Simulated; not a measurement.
# H2Se (singlet): PBE, BLYP, r2SCAN, B97M-V, PBE0, B3LYP, wB97M-V, B2PLYP over vertical spin and charge gaps, def2-QZVPP

How well do these functionals follow the top wave-function level for H2Se (singlet) over vertical spin and charge gaps?

The runs use an electronic-structure code, Gaussian basis; def2-QZVPP, all electrons in the functionals, frozen cores in the correlation of double hybrids and RPA.

The runs, in order: PBE, BLYP, r2SCAN, B97M-V, PBE0, B3LYP, wB97M-V, B2PLYP, at charge 0, singlet; charge 0, triplet; charge 1, doublet.

6 further runs of the same task are left out: 6 set aside as unsound or not needed.

## (1) The system

The geometry is a PBE0/def2-TZVP stationary point (not a proven minimum). No spin-orbit coupling is included. The filled d shell of Se may be among the frozen orbitals whatever the setting's name suggests; the logs give the count.

3 atoms, charge 0, spin multiplicity 1.

Atoms are counted from 1 here; the program's logs count them from 0.

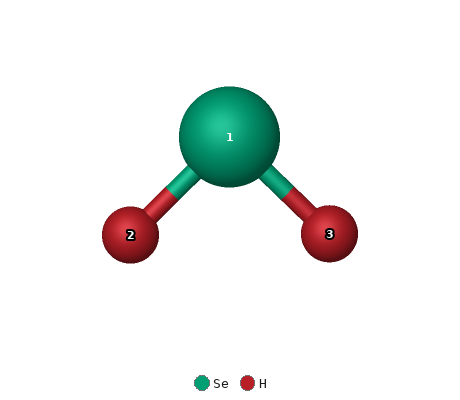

The structure; selenium teal, hydrogen red; atoms are numbered from 1 in the order of the file.

Geometry (Å):

```xyz
3
H2Se
Se    0.0000   -0.0256    0.0000
H     0.0000    1.0009   -1.0478
H     0.0000    1.0009    1.0478
```

No dispersion term is added; B97M-V, wB97M-V hold VV10 nonlocal correlation. B3LYP takes the VWN-RPA correlation.

The geometry shown and the zero of energy belong to the point charge 0, singlet. The yardstick, RCCSD(T), and other wave-function levels (R restricted, U unrestricted, valence and pair active spaces) come from earlier runs.

## (2) PBE, charge 0, singlet

Contents of in.yaml:

```yaml
crystal:
  periodic: [false, false, false]
  atoms:
    - {symbol: Se, position_ang: [0.000000, -0.025554, 0.000000]}
    - {symbol: H, position_ang: [0.000000, 1.000943, -1.047791]}
    - {symbol: H, position_ang: [0.000000, 1.000938, 1.047795]}
basis:
  gaussian: {orbitals: "def2-QZVPP.json"}
hamiltonian: {xc: {name: PBE}}
output: {orbitals: {seedname: orbitals}}
```

The run is started by

```
dft run in.yaml --threads 1 --pin off --events-out ev --progress --plain --max-ram 2393MiB
```

What it wrote:

```text
Functional definition: PBE
  name "PBE"
  cite "Perdew, Burke & Ernzerhof, Phys. Rev. Lett. 77, 3865 (1996) doi:10.1103/PhysRevLett.77.3865"
  parent pbe
  parameter kappa = 0.804
  parameter beta = 0.06672455060314922
  exchange = pbe_x(kappa = kappa, mu = beta*pi^2/3)
  correlation = pbe_c(beta = beta)
628 factors; their error is unknown
mean field evaluation 1: about -65373.1674 eV, gradient 1.5e1 eV
mean field evaluation 2: about -65373.3665 eV, gradient 1.2e1 eV
mean field evaluation 4: about -65373.6617 eV, gradient 3.4e-1 eV
mean field evaluation 8: about -65373.6577 eV, gradient 9.4e-2 eV
mean field -65373.65775505 eV, -2402.4376106414 hartree, gradient 7.7e-5 eV, S^2 0.000000; 0 other end points of the search recorded, 0 dependent functions left out
reference -65373.65778397 eV, -2402.4376117042 hartree; 18, 18 occupied and 131, 131 virtual orbitals, 628 factors
Total energy: -65373.65778397 eV, -2402.4376117042 hartree
```

Wall time 2.4 s (1 thread of Arm Neoverse N1, shared host).

## (3) PBE, charge 0, triplet

in.yaml, as its differences from that of step 2:

```diff
@@ -8,2 +8,3 @@
   gaussian: {orbitals: "def2-QZVPP.json"}
+magnetization: {spin_polarized: true, initial_magnetization: 2}
 hamiltonian: {xc: {name: PBE}}
```

The command is unchanged.

What it wrote:

```text
Functional definition: PBE
  name "PBE"
  cite "Perdew, Burke & Ernzerhof, Phys. Rev. Lett. 77, 3865 (1996) doi:10.1103/PhysRevLett.77.3865"
  parent pbe
  parameter kappa = 0.804
  parameter beta = 0.06672455060314922
  exchange = pbe_x(kappa = kappa, mu = beta*pi^2/3)
  correlation = pbe_c(beta = beta)
628 factors; their error is unknown
mean field evaluation 1: about -65368.2198 eV, gradient 1.2e1 eV
mean field evaluation 2: about -65368.5431 eV, gradient 1.0e1 eV
mean field evaluation 4: about -65368.8192 eV, gradient 3.5e-1 eV
mean field evaluation 8: about -65368.8127 eV, gradient 1.9e-2 eV
mean field evaluation 16: about -65368.3608 eV, gradient 5.4e0 eV
mean field evaluation 32: about -65365.2194 eV, gradient 1.2e1 eV
mean field -65368.81274274 eV, -2402.2595597232 hartree, gradient 1.7e-5 eV, S^2 2.003017; 4 other end points of the search recorded, 0 dependent functions left out
reference -65368.81277787 eV, -2402.2595610140 hartree; 19, 17 occupied and 130, 132 virtual orbitals, 628 factors
Total energy: -65368.81277787 eV, -2402.2595610140 hartree
```

Run time: 12 s. Hardware: 1 thread of Arm Neoverse N1, shared host.

From the report: ⟨S²⟩ of the determinant 2.003 (pure triplet: 2.00).

From charge 0, singlet: +467.5 kJ/mol.

## (4) PBE, charge 1, doublet

in.yaml, as its differences from that of step 3:

```diff
@@ -8,3 +8,4 @@
   gaussian: {orbitals: "def2-QZVPP.json"}
-magnetization: {spin_polarized: true, initial_magnetization: 2}
+total_charge: 1
+magnetization: {spin_polarized: true, initial_magnetization: 1}
 hamiltonian: {xc: {name: PBE}}
```

Same command.

What it wrote:

```text
Functional definition: PBE
  name "PBE"
  cite "Perdew, Burke & Ernzerhof, Phys. Rev. Lett. 77, 3865 (1996) doi:10.1103/PhysRevLett.77.3865"
  parent pbe
  parameter kappa = 0.804
  parameter beta = 0.06672455060314922
  exchange = pbe_x(kappa = kappa, mu = beta*pi^2/3)
  correlation = pbe_c(beta = beta)
628 factors; their error is unknown
mean field evaluation 1: about -65362.9281 eV, gradient 1.4e1 eV
mean field evaluation 2: about -65363.4510 eV, gradient 1.3e1 eV
mean field evaluation 4: about -65363.8722 eV, gradient 5.3e-1 eV
mean field evaluation 8: about -65363.8684 eV, gradient 8.0e-2 eV
mean field evaluation 16: about -65363.8684 eV, gradient 4.3e-6 eV
mean field -65363.86842395 eV, -2402.0778593589 hartree, gradient 4.3e-6 eV, S^2 0.753372; 0 other end points of the search recorded, 0 dependent functions left out
reference -65363.86845609 eV, -2402.0778605401 hartree; 18, 17 occupied and 131, 132 virtual orbitals, 628 factors
Total energy: -65363.86845609 eV, -2402.0778605401 hartree
```

It took 4.3 s on 1 thread of Arm Neoverse N1, shared host.

From the report: ⟨S²⟩ of the determinant 0.753 (pure doublet: 0.75).

From charge 0, singlet: +944.5 kJ/mol.

## (5) BLYP, charge 0, singlet

in.yaml, as its differences from that of step 4:

```diff
@@ -8,5 +8,2 @@
   gaussian: {orbitals: "def2-QZVPP.json"}
-total_charge: 1
-magnetization: {spin_polarized: true, initial_magnetization: 1}
-hamiltonian: {xc: {name: PBE}}
-output: {orbitals: {seedname: orbitals}}
+hamiltonian: {xc: {name: BLYP}}
```

Same command.

What it wrote:

```text
Functional definition: BLYP
  name "BLYP"
  cite "Becke, Phys. Rev. A 38, 3098 (1988) doi:10.1103/PhysRevA.38.3098"
  cite "Lee, Yang & Parr, Phys. Rev. B 37, 785 (1988) doi:10.1103/PhysRevB.37.785"
  parameter beta = 0.0042
  parameter a = 0.04918
  parameter b = 0.132
  parameter c = 0.2533
  parameter d = 0.349
  exchange = b88_x(beta = beta)
  correlation = lyp_c(a = a, b = b, c = c, d = d)
628 factors; their error is unknown
mean field evaluation 1: about -65383.9810 eV, gradient 1.6e1 eV
mean field evaluation 2: about -65384.1840 eV, gradient 1.3e1 eV
mean field evaluation 4: about -65384.5480 eV, gradient 3.8e-1 eV
mean field evaluation 8: about -65384.5442 eV, gradient 4.4e-2 eV
mean field -65384.54423550 eV, -2402.8376814187 hartree, gradient 7.7e-6 eV, S^2 0.000000; 0 other end points of the search recorded, 0 dependent functions left out
reference -65384.54447031 eV, -2402.8376900480 hartree; 18, 18 occupied and 131, 131 virtual orbitals, 628 factors
Total energy: -65384.54447031 eV, -2402.8376900480 hartree
```

Run time: 2.4 s. Hardware: 1 thread of Arm Neoverse N1, shared host.

## (6) BLYP, charge 0, triplet

in.yaml, as its differences from that of step 5:

```diff
@@ -8,2 +8,3 @@
   gaussian: {orbitals: "def2-QZVPP.json"}
+magnetization: {spin_polarized: true, initial_magnetization: 2}
 hamiltonian: {xc: {name: BLYP}}
```

Launched as before.

What it wrote:

```text
Functional definition: BLYP
  name "BLYP"
  cite "Becke, Phys. Rev. A 38, 3098 (1988) doi:10.1103/PhysRevA.38.3098"
  cite "Lee, Yang & Parr, Phys. Rev. B 37, 785 (1988) doi:10.1103/PhysRevB.37.785"
  parameter beta = 0.0042
  parameter a = 0.04918
  parameter b = 0.132
  parameter c = 0.2533
  parameter d = 0.349
  exchange = b88_x(beta = beta)
  correlation = lyp_c(a = a, b = b, c = c, d = d)
628 factors; their error is unknown
mean field evaluation 1: about -65379.0295 eV, gradient 1.3e1 eV
mean field evaluation 2: about -65379.3716 eV, gradient 1.1e1 eV
mean field evaluation 4: about -65379.6851 eV, gradient 3.7e-1 eV
mean field evaluation 8: about -65379.6784 eV, gradient 1.9e-2 eV
mean field evaluation 16: about -65379.6784 eV, gradient 2.0e-5 eV
mean field evaluation 32: about -65379.3732 eV, gradient 5.0e-1 eV
mean field -65379.67839472 eV, -2402.6588650681 hartree, gradient 1.4e-5 eV, S^2 2.002489; 4 other end points of the search recorded, 0 dependent functions left out
reference -65379.67865881 eV, -2402.6588747733 hartree; 19, 17 occupied and 130, 132 virtual orbitals, 628 factors
Total energy: -65379.67865881 eV, -2402.6588747733 hartree
```

Run time: 16 s. Hardware: 1 thread of Arm Neoverse N1, shared host.

From the report: ⟨S²⟩ of the determinant 2.002 (pure triplet: 2.00).

From charge 0, singlet: +469.5 kJ/mol.

## (7) BLYP, charge 1, doublet

in.yaml, as its differences from that of step 6:

```diff
@@ -8,3 +8,4 @@
   gaussian: {orbitals: "def2-QZVPP.json"}
-magnetization: {spin_polarized: true, initial_magnetization: 2}
+total_charge: 1
+magnetization: {spin_polarized: true, initial_magnetization: 1}
 hamiltonian: {xc: {name: BLYP}}
```

Launched as before.

What it wrote:

```text
Functional definition: BLYP
  name "BLYP"
  cite "Becke, Phys. Rev. A 38, 3098 (1988) doi:10.1103/PhysRevA.38.3098"
  cite "Lee, Yang & Parr, Phys. Rev. B 37, 785 (1988) doi:10.1103/PhysRevB.37.785"
  parameter beta = 0.0042
  parameter a = 0.04918
  parameter b = 0.132
  parameter c = 0.2533
  parameter d = 0.349
  exchange = b88_x(beta = beta)
  correlation = lyp_c(a = a, b = b, c = c, d = d)
628 factors; their error is unknown
mean field evaluation 1: about -65373.7824 eV, gradient 1.4e1 eV
mean field evaluation 2: about -65374.3425 eV, gradient 1.4e1 eV
mean field evaluation 4: about -65374.8385 eV, gradient 5.4e-1 eV
mean field evaluation 8: about -65374.8349 eV, gradient 8.1e-2 eV
mean field -65374.83488590 eV, -2402.4808694020 hartree, gradient 3.3e-5 eV, S^2 0.752450; 0 other end points of the search recorded, 0 dependent functions left out
reference -65374.83512173 eV, -2402.4808780687 hartree; 18, 17 occupied and 131, 132 virtual orbitals, 628 factors
Total energy: -65374.83512173 eV, -2402.4808780687 hartree
```

Wall time 4.3 s (1 thread of Arm Neoverse N1, shared host).

From the report: ⟨S²⟩ of the determinant 0.752 (pure doublet: 0.75).

From charge 0, singlet: +936.8 kJ/mol.

## (8) r2SCAN, charge 0, singlet

in.yaml, as its differences from that of step 7:

```diff
@@ -8,4 +8,2 @@
   gaussian: {orbitals: "def2-QZVPP.json"}
-total_charge: 1
-magnetization: {spin_polarized: true, initial_magnetization: 1}
-hamiltonian: {xc: {name: BLYP}}
+hamiltonian: {xc: {name: r2SCAN}}
```

The command is unchanged.

What it wrote:

```text
Functional definition: r2SCAN
  name "r2SCAN"
  cite "Furness, Kaplan, Ning, Perdew & Sun, J. Phys. Chem. Lett. 11, 8208 (2020) doi:10.1021/acs.jpclett.0c02405"
  cite "Furness, Kaplan, Ning, Perdew & Sun, J. Phys. Chem. Lett. 11, 9248 (2020) doi:10.1021/acs.jpclett.0c03077"
  parent r2scan
  parameter k0 = 0.174
  parameter k1 = 0.065
  parameter a1 = 4.9479
  exchange = r2scan_x(k0 = k0, k1 = k1, a1 = a1)
  correlation = r2scan_c
628 factors; their error is unknown
mean field evaluation 1: about -65382.8282 eV, gradient 1.2e1 eV
mean field evaluation 2: about -65383.0064 eV, gradient 9.1e0 eV
mean field evaluation 4: about -65383.1626 eV, gradient 3.7e-1 eV
mean field evaluation 8: about -65383.1580 eV, gradient 2.1e-2 eV
mean field -65383.15800248 eV, -2402.7867382951 hartree, gradient 1.1e-5 eV, S^2 0.000000; 0 other end points of the search recorded, 0 dependent functions left out
reference -65383.15801128 eV, -2402.7867386183 hartree; 18, 18 occupied and 131, 131 virtual orbitals, 628 factors
Total energy: -65383.15801128 eV, -2402.7867386183 hartree
```

Run time: 4.8 s. Hardware: 1 thread of Arm Neoverse N1, shared host.

## (9) r2SCAN, charge 0, triplet

in.yaml, as its differences from that of step 8:

```diff
@@ -8,2 +8,3 @@
   gaussian: {orbitals: "def2-QZVPP.json"}
+magnetization: {spin_polarized: true, initial_magnetization: 2}
 hamiltonian: {xc: {name: r2SCAN}}
```

Same command.

What it wrote, shortened:

```text
Functional definition: r2SCAN
  name "r2SCAN"
  cite "Furness, Kaplan, Ning, Perdew & Sun, J. Phys. Chem. Lett. 11, 8208 (2020) doi:10.1021/acs.jpclett.0c02405"
  cite "Furness, Kaplan, Ning, Perdew & Sun, J. Phys. Chem. Lett. 11, 9248 (2020) doi:10.1021/acs.jpclett.0c03077"
  parent r2scan
[...]
628 factors; their error is unknown
[...]
mean field -65378.30034133 eV, -2402.6082225401 hartree, gradient 5.9e-6 eV, S^2 2.007713; 4 other end points of the search recorded, 0 dependent functions left out
reference -65378.30035396 eV, -2402.6082230045 hartree; 19, 17 occupied and 130, 132 virtual orbitals, 628 factors
Total energy: -65378.30035396 eV, -2402.6082230045 hartree
```

Run time: 25 s. Hardware: 1 thread of Arm Neoverse N1, shared host; peak memory 0.25 GiB.

From the report: ⟨S²⟩ of the determinant 2.008 (pure triplet: 2.00).

From charge 0, singlet: +468.7 kJ/mol.

## (10) r2SCAN, charge 1, doublet

in.yaml, as its differences from that of step 9:

```diff
@@ -8,3 +8,4 @@
   gaussian: {orbitals: "def2-QZVPP.json"}
-magnetization: {spin_polarized: true, initial_magnetization: 2}
+total_charge: 1
+magnetization: {spin_polarized: true, initial_magnetization: 1}
 hamiltonian: {xc: {name: r2SCAN}}
```

The command is unchanged.

What it wrote:

```text
Functional definition: r2SCAN
  name "r2SCAN"
  cite "Furness, Kaplan, Ning, Perdew & Sun, J. Phys. Chem. Lett. 11, 8208 (2020) doi:10.1021/acs.jpclett.0c02405"
  cite "Furness, Kaplan, Ning, Perdew & Sun, J. Phys. Chem. Lett. 11, 9248 (2020) doi:10.1021/acs.jpclett.0c03077"
  parent r2scan
  parameter k0 = 0.174
  parameter k1 = 0.065
  parameter a1 = 4.9479
  exchange = r2scan_x(k0 = k0, k1 = k1, a1 = a1)
  correlation = r2scan_c
628 factors; their error is unknown
mean field evaluation 1: about -65372.6157 eV, gradient 1.3e1 eV
mean field evaluation 2: about -65373.0605 eV, gradient 1.3e1 eV
mean field evaluation 4: about -65373.3717 eV, gradient 5.0e-1 eV
mean field evaluation 8: about -65373.3676 eV, gradient 7.7e-2 eV
mean field evaluation 16: about -65373.3677 eV, gradient 1.5e-5 eV
mean field -65373.36765689 eV, -2402.4269497304 hartree, gradient 1.5e-5 eV, S^2 0.756295; 0 other end points of the search recorded, 0 dependent functions left out
reference -65373.36766870 eV, -2402.4269501646 hartree; 18, 17 occupied and 131, 132 virtual orbitals, 628 factors
Total energy: -65373.36766870 eV, -2402.4269501646 hartree
```

It took 10 s on 1 thread of Arm Neoverse N1, shared host.

From the report: ⟨S²⟩ of the determinant 0.756 (pure doublet: 0.75).

From charge 0, singlet: +944.6 kJ/mol.

## (11) B97M-V, charge 0, singlet

in.yaml, as its differences from that of step 10:

```diff
@@ -8,4 +8,2 @@
   gaussian: {orbitals: "def2-QZVPP.json"}
-total_charge: 1
-magnetization: {spin_polarized: true, initial_magnetization: 1}
-hamiltonian: {xc: {name: r2SCAN}}
+hamiltonian: {xc: {name: B97M-V}}
```

The command is unchanged.

What it wrote, shortened:

```text
Functional definition: B97M-V
  name "B97M-V"
  cite "Mardirossian & Head-Gordon, J. Chem. Phys. 142, 074111 (2015) doi:10.1063/1.4907719"
  cite "Becke, J. Chem. Phys. 107, 8554 (1997) doi:10.1063/1.475007"
  cite "Vydrov & Van Voorhis, J. Chem. Phys. 133, 244103 (2010) doi:10.1063/1.3521275"
  # Of w^i u^j: cxij and so on, Table III.
[...]
  gx(w, u) = cx00 + cx01*u + cx02*u^2 + (cx10 + cx11*u)*w
  gss(w, u) = css00 + css02*u^2 + css10*w + (css32*w^3 + css42*w^4)*u^2
  gos(w, u) = cos00 + cos01*u + cos03*u^3 + cos10*w + cos32*w^3*u^2
[...]
      + integral(e_c_pw_mod_opposite_spin*gos(b97_w_opposite, b97_u_opposite)) + vv10(b, c)
628 factors; their error is unknown
[...]
mean field -65371.55911722 eV, -2402.3604871236 hartree, gradient 3.5e-5 eV, S^2 0.000000; 0 other end points of the search recorded, 0 dependent functions left out
reference -65371.55916054 eV, -2402.3604887155 hartree; 18, 18 occupied and 131, 131 virtual orbitals, 628 factors
Total energy: -65371.55916054 eV, -2402.3604887155 hartree
```

It took 14 s on 1 thread of Arm Neoverse N1, shared host.

## (12) B97M-V, charge 0, triplet

in.yaml, as its differences from that of step 11:

```diff
@@ -8,2 +8,3 @@
   gaussian: {orbitals: "def2-QZVPP.json"}
+magnetization: {spin_polarized: true, initial_magnetization: 2}
 hamiltonian: {xc: {name: B97M-V}}
```

Same command.

What it wrote, shortened:

```text
Functional definition: B97M-V
  name "B97M-V"
  cite "Mardirossian & Head-Gordon, J. Chem. Phys. 142, 074111 (2015) doi:10.1063/1.4907719"
  cite "Becke, J. Chem. Phys. 107, 8554 (1997) doi:10.1063/1.475007"
  cite "Vydrov & Van Voorhis, J. Chem. Phys. 133, 244103 (2010) doi:10.1063/1.3521275"
  # Of w^i u^j: cxij and so on, Table III.
[...]
  gx(w, u) = cx00 + cx01*u + cx02*u^2 + (cx10 + cx11*u)*w
  gss(w, u) = css00 + css02*u^2 + css10*w + (css32*w^3 + css42*w^4)*u^2
  gos(w, u) = cos00 + cos01*u + cos03*u^3 + cos10*w + cos32*w^3*u^2
[...]
      + integral(e_c_pw_mod_opposite_spin*gos(b97_w_opposite, b97_u_opposite)) + vv10(b, c)
628 factors; their error is unknown
[...]
mean field -65366.72112544 eV, -2402.1826942050 hartree, gradient 2.0e-5 eV, S^2 2.006016; 4 other end points of the search recorded, 0 dependent functions left out
reference -65366.72117403 eV, -2402.1826959907 hartree; 19, 17 occupied and 130, 132 virtual orbitals, 628 factors
Total energy: -65366.72117403 eV, -2402.1826959907 hartree
```

Run time: 66 s. Hardware: 1 thread of Arm Neoverse N1, shared host; peak memory 0.3 GiB.

From the report: ⟨S²⟩ of the determinant 2.006 (pure triplet: 2.00).

From charge 0, singlet: +466.8 kJ/mol.

## (13) B97M-V, charge 1, doublet

in.yaml, as its differences from that of step 12:

```diff
@@ -8,3 +8,4 @@
   gaussian: {orbitals: "def2-QZVPP.json"}
-magnetization: {spin_polarized: true, initial_magnetization: 2}
+total_charge: 1
+magnetization: {spin_polarized: true, initial_magnetization: 1}
 hamiltonian: {xc: {name: B97M-V}}
```

Same command.

What it wrote, shortened:

```text
Functional definition: B97M-V
  name "B97M-V"
  cite "Mardirossian & Head-Gordon, J. Chem. Phys. 142, 074111 (2015) doi:10.1063/1.4907719"
  cite "Becke, J. Chem. Phys. 107, 8554 (1997) doi:10.1063/1.475007"
  cite "Vydrov & Van Voorhis, J. Chem. Phys. 133, 244103 (2010) doi:10.1063/1.3521275"
  # Of w^i u^j: cxij and so on, Table III.
[...]
  gx(w, u) = cx00 + cx01*u + cx02*u^2 + (cx10 + cx11*u)*w
  gss(w, u) = css00 + css02*u^2 + css10*w + (css32*w^3 + css42*w^4)*u^2
  gos(w, u) = cos00 + cos01*u + cos03*u^3 + cos10*w + cos32*w^3*u^2
[...]
      + integral(e_c_pw_mod_opposite_spin*gos(b97_w_opposite, b97_u_opposite)) + vv10(b, c)
628 factors; their error is unknown
[...]
mean field -65361.76855046 eV, -2402.0006904315 hartree, gradient 4.1e-5 eV, S^2 0.754966; 0 other end points of the search recorded, 0 dependent functions left out
reference -65361.76859742 eV, -2402.0006921573 hartree; 18, 17 occupied and 131, 132 virtual orbitals, 628 factors
Total energy: -65361.76859742 eV, -2402.0006921573 hartree
```

Wall time 20 s (1 thread of Arm Neoverse N1, shared host).

From the report: ⟨S²⟩ of the determinant 0.755 (pure doublet: 0.75).

From charge 0, singlet: +944.6 kJ/mol.

## (14) PBE0, charge 0, singlet

in.yaml, as its differences from that of step 13:

```diff
@@ -8,4 +8,3 @@
   gaussian: {orbitals: "def2-QZVPP.json"}
-total_charge: 1
-magnetization: {spin_polarized: true, initial_magnetization: 1}
-hamiltonian: {xc: {name: B97M-V}}
+hamiltonian: {xc: {name: PBE0}}
+output: {orbitals: {seedname: orbitals}}
```

The command is unchanged.

What it wrote:

```text
Functional definition: PBE0
  name "PBE0"
  cite "Adamo & Barone, J. Chem. Phys. 110, 6158 (1999) doi:10.1063/1.478522"
  cite "Perdew, Burke & Ernzerhof, Phys. Rev. Lett. 77, 3865 (1996) doi:10.1103/PhysRevLett.77.3865"
  parent pbe
  parameter a = 0.25
  parameter kappa = 0.804
  parameter beta = 0.06672455060314922
  exchange = (1 - a)*pbe_x(kappa = kappa, mu = beta*pi^2/3) + a*exact_x
  correlation = pbe_c(beta = beta)
690 factors; their error is unknown
mean field evaluation 1: about -65375.3305 eV, gradient 9.5e0 eV
mean field evaluation 2: about -65375.4637 eV, gradient 5.6e0 eV
mean field evaluation 4: about -65375.5302 eV, gradient 3.2e-1 eV
mean field evaluation 8: about -65375.7305 eV, gradient 1.8e-2 eV
mean field -65375.73047567 eV, -2402.5137817192 hartree, gradient 3.8e-5 eV, S^2 0.000000; 0 other end points of the search recorded, 0 dependent functions left out
reference -65375.73049777 eV, -2402.5137825314 hartree; 18, 18 occupied and 131, 131 virtual orbitals, 690 factors
Total energy: -65375.73049777 eV, -2402.5137825314 hartree
```

It took 3.4 s on 1 thread of Arm Neoverse N1, shared host.

## (15) PBE0, charge 0, triplet

in.yaml, as its differences from that of step 14:

```diff
@@ -8,2 +8,3 @@
   gaussian: {orbitals: "def2-QZVPP.json"}
+magnetization: {spin_polarized: true, initial_magnetization: 2}
 hamiltonian: {xc: {name: PBE0}}
```

The command is unchanged.

What it wrote:

```text
Functional definition: PBE0
  name "PBE0"
  cite "Adamo & Barone, J. Chem. Phys. 110, 6158 (1999) doi:10.1063/1.478522"
  cite "Perdew, Burke & Ernzerhof, Phys. Rev. Lett. 77, 3865 (1996) doi:10.1103/PhysRevLett.77.3865"
  parent pbe
  parameter a = 0.25
  parameter kappa = 0.804
  parameter beta = 0.06672455060314922
  exchange = (1 - a)*pbe_x(kappa = kappa, mu = beta*pi^2/3) + a*exact_x
  correlation = pbe_c(beta = beta)
690 factors; their error is unknown
mean field evaluation 1: about -65370.3684 eV, gradient 8.2e0 eV
mean field evaluation 2: about -65370.6058 eV, gradient 5.1e0 eV
mean field evaluation 4: about -65370.6545 eV, gradient 2.5e-1 eV
mean field evaluation 8: about -65370.8537 eV, gradient 1.4e-1 eV
mean field evaluation 16: about -65370.8538 eV, gradient 3.3e-5 eV
mean field -65370.85378012 eV, -2402.3345664633 hartree, gradient 1.4e-5 eV, S^2 2.005699; 1 other end points of the search recorded, 0 dependent functions left out
reference -65370.85380655 eV, -2402.3345674347 hartree; 19, 17 occupied and 130, 132 virtual orbitals, 690 factors
Total energy: -65370.85380655 eV, -2402.3345674347 hartree
```

Wall time 9 s (1 thread of Arm Neoverse N1, shared host); peak memory 0.25 GiB.

From the report: ⟨S²⟩ of the determinant 2.006 (pure triplet: 2.00).

From charge 0, singlet: +470.5 kJ/mol.

(Continued in part 2 of 2.)
